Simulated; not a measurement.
Run report: C, geometry relaxation (part 1 of 2)

C (slab, 11 atoms in the cell), computed with DFT PBE, scalar-relativistic, plane waves, PAW, PAW set soft_1, no spin polarisation.

The structure derives from a Materials Project entry. The input holds or restrains some coordinates. Forces given for the steps count only the free coordinates. Figures and captions count atoms from 1; the log counts them from 0 in places.

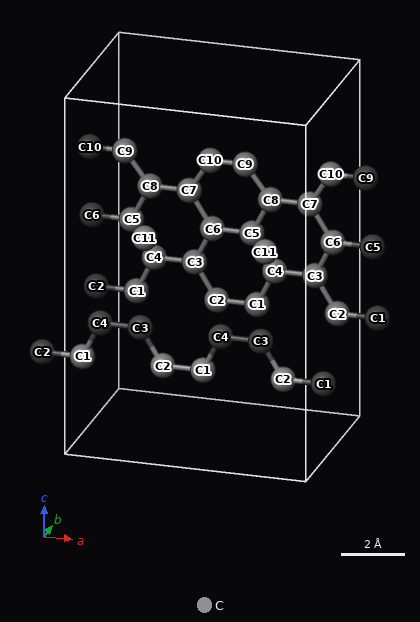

Figure 1. The starting structure (ball-and-stick view of the 2 × 1 repeat of the cell, with the vacuum cut short, seen slightly off an axis; neighbours outside the cell are drawn fainter; atoms are numbered from 1 in the order of the input). An atom can appear more than once, as a periodic image.

Input:
```yaml
crystal:
  lattice:
    - [4.2718357708, 0.0, 0.0]
    - [-2.1359178854, 8.6110540238, 0.0]
    - [0.0, 0.0, 20.2788004813]
  atoms:
    - { symbol: C, position: [0.1564123854, 0.9794914374, 0.1972503257] }
    - { symbol: C, position: [0.823079052, 0.9794914374, 0.1972503257] }
    - { symbol: C, position: [0.646158104, 0.9589828748, 0.2574344554] }
    - { symbol: C, position: [0.3128247708, 0.9589828748, 0.2574344554] }
    - { symbol: C, position: [0.1338042252, 0.9383827949, 0.3175270426] }
    - { symbol: C, position: [0.8045778963, 0.9383825959, 0.3175270455] }
    - { symbol: C, position: [0.6222260098, 0.9176685708, 0.3778997975] }
    - { symbol: C, position: [0.2954418906, 0.9176685766, 0.3778997213] }
    - { symbol: C, position: [0.0947392957, 0.8987953138, 0.4329048587] }
    - { symbol: C, position: [0.8040522437, 0.8987946148, 0.4329053136] }
    - { symbol: C, position: [0.5947392957, 1.1487953138, 0.3820751331] }
basis:
  ecutwfc: 420
kpoints:
  mp_grid: { grid: [7, 3, 1] }
hamiltonian:
  xc: pbe
  pseudopotentials: { kind: paw, paw: { folder: soft_1 } }
scf:
  occupations: { method: gaussian, width: 0.1 }
output:
  forces: true
  eigenvalues: true
  write_density: true
  write_potential: true
  elf: true
  volumetric_format: npy
relax:
  adjacent_minimum: "off"
  f_tol: 0.025
  max_steps: 16
  constraints: [{ sites: [0, 1, 2, 3, 4, 5, 6, 7, 8, 9] }, { sites: [10], fix: xy }]
efield:
  axis: 3
  dipole_correction: true
  ramp_width: 0.04
```

Hardware: 2 threads of AMD EPYC (Zen 5), 32 GiB of memory available, shared host.

Command:
```bash
dft run input.yaml --threads 2 --pin off --max-ram 6144MiB --backend cpu --events-out ev --progress --plain --runs-dir out
```

What the program printed:
```
Engine: dft, x86_64-unknown-linux-gnu
Pseudopotentials: kind: paw
Pseudopotential: C, paw, valence charge 4, recommended cutoff 420 eV (normal), [file]
Functional definition: PBE
  parameter kappa = 0.804
  parameter beta = 0.06672455060314922
  exchange = pbe_x(kappa = kappa, mu = beta*pi^2/3)
  correlation = pbe_c(beta = beta)
Crystal: 11 atoms, lattice volume = 745.956 Å³
Basis set: ecut = 420 eV, 14525 PW (Γ), exchange–correlation on 60×120×288 points (8 copies of the dense FFT grid, shifted against one another)
Bands: 33, of which v1, the nominal top of the filled ones, is band 22 counted from 1 (21 counted from 0)
Symmetry: 1 space group operations
Space group: P1 (ITA 1), of the structure as read, at distance tolerance 9.1e-5 Å
k-points: 11 of 21 (time reversal used)
Non-local potential: C, projectors of the file, l = 0: 2, l = 1: 2, l = 2: 1
PAW form: soft (Blöchl's): semilocal exchange-correlation on the pseudo side does not see the compensation charge
PAW one-centre angular grid: C, 110 points (default); XC on 64 Gauss nodes
Initial density: superposition of atomic densities (neutral atoms: chi_scale 0, normalization atom)
Initial wavefunctions: pseudopotential atomic-orbital guess
Functional: x = pbe(κ = 0.804, μ = 0.2195149727645171), c = pbe(β = 0.06672455060314922)
SCF iter   1: F=—  HF=-2751.669656 eV  |F-HF|=—  |Δ(HF+E_count)|=         —  Δρ=5.25e-2  dr2=3.74e1  ethr=3.10e-3  p=0.000 e·Å  D=1.20e-7 V/Å  ΔV_dip=-0.00 eV  dr2_dipole=1.61e0  V_vac-E_F(+/−)=7.44/7.44 eV  ⟨swp⟩=9.0  Hψ=2088  notcnv=0  defer=3
efield: sawtooth ramp at fractional position 0.7951 (placed from the atoms, in the widest stretch of the axis that holds none; the zero of the levels goes with the place), width 0.0400; the density the first Hamiltonian is built on has a dipole p = 0.000 e·Å; the dipole correction subtracts the counter field D = 1.20e-7 V/Å, which shifts the + side's vacuum level by -0.00 eV against the − side's; the planar-averaged density in the ramp window peaks in size at 2.5e-7 e/Å³
preconditioner: auto → LDOS  [insulator: Δε(μ)=0.184 eV  Ē_g=11.651 eV  σ=0.100 eV  W_gap=0.81  n_scr=58 (ndim 8)  ℏωp=8.4 eV  f_vac=0.755  D(μ)=2.85/eV (n_scr^D=10)  ε∞_Penn≈1.5  β→1.0]
SCF iter   2: F=—  HF=-2748.277151 eV  |F-HF|=—  |Δ(HF+E_count)|=    3.39e0  Δρ=5.87e-2  dr2=8.35e1  ethr=3.10e-3  p=0.421 e·Å  D=1.02e-1 V/Å  ΔV_dip=-2.07 eV  dr2_dipole=8.50e0  V_vac-E_F(+/−)=4.75/6.82 eV  ⟨swp⟩=3.6  Hψ=1030  notcnv=0  defer=57  recentre
SCF iter   3: F=—  HF=-2744.394597 eV  |F-HF|=—  |Δ(HF+E_count)|=    3.88e0  Δρ=2.48e-2  dr2=1.39e1  ethr=3.10e-3  p=0.172 e·Å  D=4.16e-2 V/Å  ΔV_dip=-0.84 eV  dr2_dipole=8.12e-1  V_vac-E_F(+/−)=5.52/6.37 eV  ⟨swp⟩=3.4  Hψ=902  notcnv=0  defer=47
SCF iter   4: F=—  HF=-2743.135182 eV  |F-HF|=—  |Δ(HF+E_count)|=    1.26e0  Δρ=6.40e-3  dr2=3.00e-1  ethr=3.10e-3  p=0.167 e·Å  D=4.05e-2 V/Å  ΔV_dip=-0.82 eV  dr2_dipole=6.48e-3  V_vac-E_F(+/−)=5.37/6.19 eV  ⟨swp⟩=3.4  Hψ=783  notcnv=0  defer=41
SCF iter   5: F=—  HF=-2743.089503 eV  |F-HF|=—  |Δ(HF+E_count)|=   4.57e-2  Δρ=2.07e-3  dr2=2.73e-2  ethr=6.83e-4  p=0.163 e·Å  D=3.95e-2 V/Å  ΔV_dip=-0.80 eV  dr2_dipole=3.26e-4  V_vac-E_F(+/−)=5.41/6.21 eV  ⟨swp⟩=2.2  Hψ=483  notcnv=0  defer=41
SCF iter   6: F=—  HF=-2743.090852 eV  |F-HF|=—  |Δ(HF+E_count)|=   1.35e-3  Δρ=7.10e-4  dr2=7.99e-3  ethr=6.20e-5  p=0.155 e·Å  D=3.75e-2 V/Å  ΔV_dip=-0.76 eV  dr2_dipole=4.40e-4  V_vac-E_F(+/−)=5.43/6.19 eV  ⟨swp⟩=2.5  Hψ=602  notcnv=0  defer=45
SCF iter   7: F=—  HF=-2743.091443 eV  |F-HF|=—  |Δ(HF+E_count)|=   5.90e-4  Δρ=4.59e-4  dr2=1.09e-3  ethr=1.82e-5  p=0.150 e·Å  D=3.65e-2 V/Å  ΔV_dip=-0.74 eV  dr2_dipole=4.34e-5  V_vac-E_F(+/−)=5.43/6.17 eV  ⟨swp⟩=1.0  Hψ=338  notcnv=0  defer=45
SCF iter   8: F=—  HF=-2743.091497 eV  |F-HF|=—  |Δ(HF+E_count)|=   5.46e-5  Δρ=1.73e-4  dr2=3.25e-4  ethr=2.49e-6  p=0.150 e·Å  D=3.63e-2 V/Å  ΔV_dip=-0.74 eV  dr2_dipole=2.46e-5  V_vac-E_F(+/−)=5.43/6.17 eV  ⟨swp⟩=1.0  Hψ=312  notcnv=0  defer=45
SCF iter   9: F=—  HF=-2743.091553 eV  |F-HF|=—  |Δ(HF+E_count)|=   5.58e-5  Δρ=8.78e-5  dr2=6.80e-5  ethr=7.39e-7  p=0.149 e·Å  D=3.62e-2 V/Å  ΔV_dip=-0.73 eV  dr2_dipole=3.78e-7  V_vac-E_F(+/−)=5.44/6.17 eV  ⟨swp⟩=2.3  Hψ=500  notcnv=0  defer=45
SCF iter  10: F=-2743.091551 eV  HF=-2743.091552 eV  |F-HF|=3.75e-7  |Δ(HF+E_count)|=   1.23e-6  Δρ=1.66e-5  dr2=4.95e-6  ethr=3.55e-8  p=0.149 e·Å  D=3.61e-2 V/Å  ΔV_dip=-0.73 eV  dr2_dipole=1.17e-8  V_vac-E_F(+/−)=5.44/6.17 eV  ⟨swp⟩=29.8  Hψ=4410  notcnv=0
SCF 1 converged in 10 iterations: F = -2743.091551 eV  dr2 = 4.95e-6
  greatest PAW one-centre occupation: 0.773 electrons in one spin orbital (limit 2), on the C atom at site 10 (counted from 0), in its partial waves of l = 0
relax step   1: F+E_penalty+E_count = -2743.09155128 eV  Δ(F+E_penalty+E_count) = +0.000e0 eV  max|allowed force component| = 1.299e-2 eV/Å  Δτ_max = 0.0000 Å  (10 SCF iters, dr2 threshold 1.56e-5 eV, accepted)
Initial density: handed on by an earlier stage of this run
Initial wavefunctions: those handed on with the density
iter 1 solved again at ethr=1.13e-8 eV; its pass at ethr=3.10e-3 eV (dr2=4.99e-6 eV) is discarded
SCF iter   1: F=—  HF=-2743.091530 eV  |F-HF|=—  |Δ(HF+E_count)|=         —  Δρ=1.67e-5  dr2=5.00e-6  ethr=1.13e-8  p=0.149 e·Å  D=3.61e-2 V/Å  ΔV_dip=-0.73 eV  dr2_dipole=9.98e-9  V_vac-E_F(+/−)=5.44/6.17 eV  ⟨swp⟩=1.0  Hψ=990  notcnv=0
efield: sawtooth ramp at fractional position 0.7951 (handed on by an earlier solve), width 0.0400; the density the first Hamiltonian is built on has a dipole p = 0.149 e·Å; the dipole correction subtracts the counter field D = 3.61e-2 V/Å, which shifts the + side's vacuum level by -0.73 eV against the − side's; the planar-averaged density in the ramp window peaks in size at 4.4e-7 e/Å³
preconditioner: auto → LDOS  [insulator: Δε(μ)=0.110 eV  Ē_g=11.216 eV  σ=0.100 eV  W_gap=0.54  n_scr=58 (ndim 8)  ℏωp=8.9 eV  f_vac=0.772  D(μ)=10.80/eV (n_scr^D=50)  ε∞_Penn≈1.6  β→1.0]
SCF iter   2: F=—  HF=-2743.091554 eV  |F-HF|=—  |Δ(HF+E_count)|=   2.39e-5  Δρ=8.38e-6  dr2=9.76e-7  ethr=1.13e-8  p=0.149 e·Å  D=3.61e-2 V/Å  ΔV_dip=-0.73 eV  dr2_dipole=7.27e-9  V_vac-E_F(+/−)=5.44/6.17 eV  ⟨swp⟩=1.6  Hψ=393  notcnv=0
SCF iter   3: F=—  HF=-2743.091555 eV  |F-HF|=—  |Δ(HF+E_count)|=   5.34e-7  Δρ=8.68e-6  dr2=6.50e-7  ethr=2.22e-9  p=0.149 e·Å  D=3.61e-2 V/Å  ΔV_dip=-0.73 eV  dr2_dipole=2.24e-9  V_vac-E_F(+/−)=5.44/6.17 eV  ⟨swp⟩=2.0  Hψ=482  notcnv=0
SCF iter   4: F=-2743.091555 eV  HF=-2743.091555 eV  |F-HF|=6.97e-8  |Δ(HF+E_count)|=   5.30e-8  Δρ=3.28e-6  dr2=9.51e-8  ethr=2.27e-10  p=0.149 e·Å  D=3.60e-2 V/Å  ΔV_dip=-0.73 eV  dr2_dipole=1.24e-10  V_vac-E_F(+/−)=5.44/6.17 eV  ⟨swp⟩=16.0  Hψ=2803  notcnv=0
SCF 2 converged in 4 iterations: F = -2743.091555 eV  dr2 = 9.51e-8
relax step   2: F+E_penalty+E_count = -2743.09155473 eV  Δ(F+E_penalty+E_count) = -3.449e-6 eV  max|allowed force component| = 1.307e-2 eV/Å  Δτ_max = 0.0000 Å  (4 SCF iters, accepted)
```

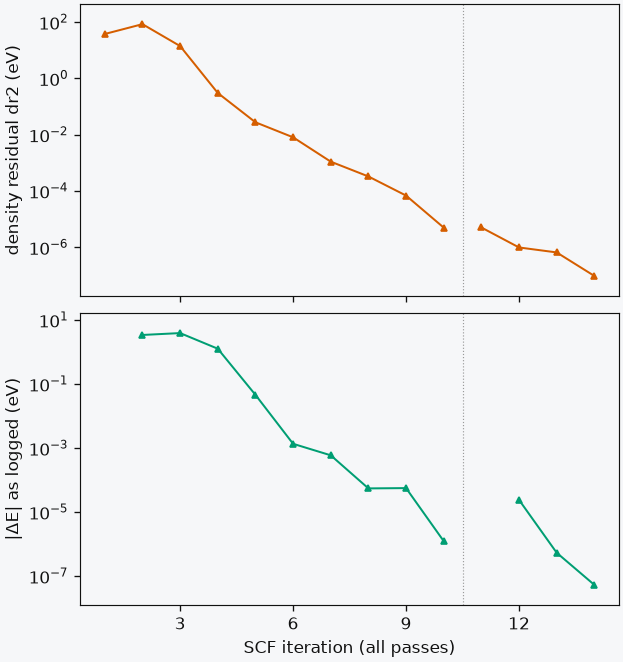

Figure 2. Convergence of the self-consistent field: density residual dr2 and size of the energy change against the SCF iteration. The dotted lines part the SCF passes of the relaxation: geometry steps, rejected trials and re-solves on a re-selected basis. The passes take 10 and 4 iterations.

Timing: the PBE relaxation behind this (11 atoms in its input) took 9 s of wall time on 2 threads of AMD EPYC 9R45 (Zen 5). The machine was shared, and the program was a development build.
